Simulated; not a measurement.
Consider MnI2, space group P-3m1.

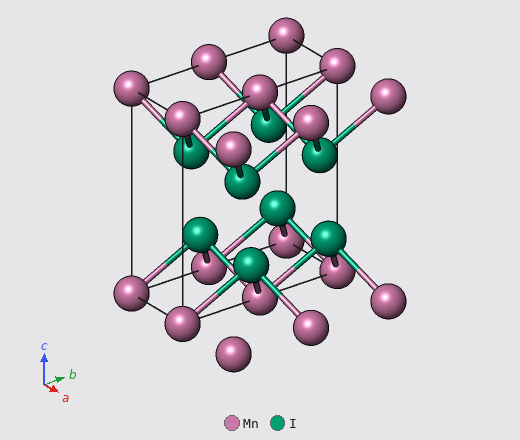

The structure (manganese pink, iodine teal). Bonds to atoms that aren't drawn are left out. 2×1×1 cells are drawn. Some periodic images of atoms are drawn too.

The structure is trigonal, space group P-3m1 (No. 164). Conventional cell: a = 4.160 Å, b = 4.160 Å, c = 6.820 Å, α = 90.00°, β = 90.00°, γ = 120.00°. Mn has 6 I at 2.95 Å nearest. Nearest to I lie 3 Mn at 2.95 Å. Farther neighbours and most contacts between anions are not listed.

```xyz
6
Lattice="4.1600 0.0000 0.0000 -4.1600 7.2053 0.0000 0.0000 0.0000 6.8200" Properties=species:S:1:pos:R:3 pbc="T T T"
Mn    0.0000    0.0000    0.0000
Mn   -2.0800    3.6027    0.0000
I     0.0000    2.4018    1.7050
I    -2.0800    6.0044    1.7050
I     2.0800    1.2009    5.1150
I     0.0000    4.8036    5.1150
```

Method: LDA with U = 4 eV on Mn d; plane-wave spin-polarised DFT, collinear, default PAW files, self-consistent single point. Settings: cutoff 420 eV, 8×4×4 k-mesh, Fermi-Dirac occupations, smearing width 0.05 eV, search for lower states off, initial order antiferro q=(0,1/2,0) +-, supercell matrix ([1, 0, 0], [0, 2, 0], [0, 0, 1]), start orbitals matrices of the lowest run so far, starting moments 4.5 -4.5 0 0 0 0 μB. Functional: LDA with U = 4 eV on Mn d. The cell is a database entry; whether it is the phase that this substance takes at low temperature was not checked, so the results belong to this structure alone. The program's own search for lower states was off in the run that this rests on.

The database entry behind the starting cell has ideal inner coordinates that were not refined, so it need not match the best structure at ambient conditions.

Q: What does the calculation give for the site moment?

Opposed moments of equal size cancel, so the cell has no net moment. Symmetry leaves 2 kinds of site among the 6 atoms, and equivalent atoms carry values of equal size. Of the site moment by atom, the largest in size is 4.61 μB, on Mn1.

Site moment by atom:

```csv
atom,site moment (μB)
Mn1,4.61
Mn2,-4.61
I3,-0.01
I4,0.01
I5,0.01
I6,-0.01
```

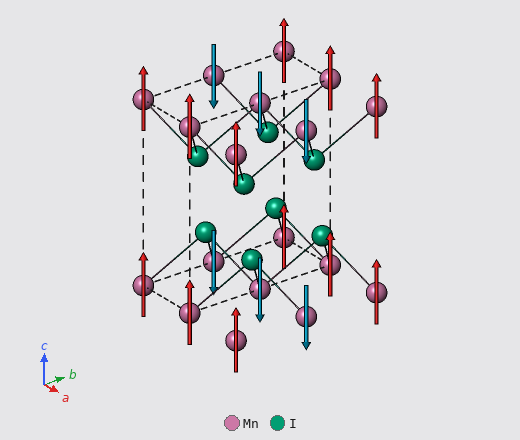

Site moment as arrows, the longest 4.61 μB. Up and down stand for the sign. Arrows give size and sign along the axis of quantisation, drawn up and down the page. The two directions have two colours.

Measured cost: 71 s on 2 threads of Arm Neoverse N1, shared host (SCF, LDA+U, spin-polarised, MnI2, 6 atoms, k-mesh 8×4×4, cutoff 420 eV).

[Logs and program files are shortened in this print: banners, set-up blocks, solver, clock and traceback lines can be left out without a mark of their own.]

[Logs are printed without paths, hosts, clocks, repeated set-up lines and the standing remarks that a program may print on its own settings, such as how far it seeks lower states.]

[Hosts, paths, dates, database ids (printed as entryN), source tags and the programs' standing remarks are cut or masked in the printed files.]

[Where a cell is said to come from a database of computed structures, the database is the Materials Project.]
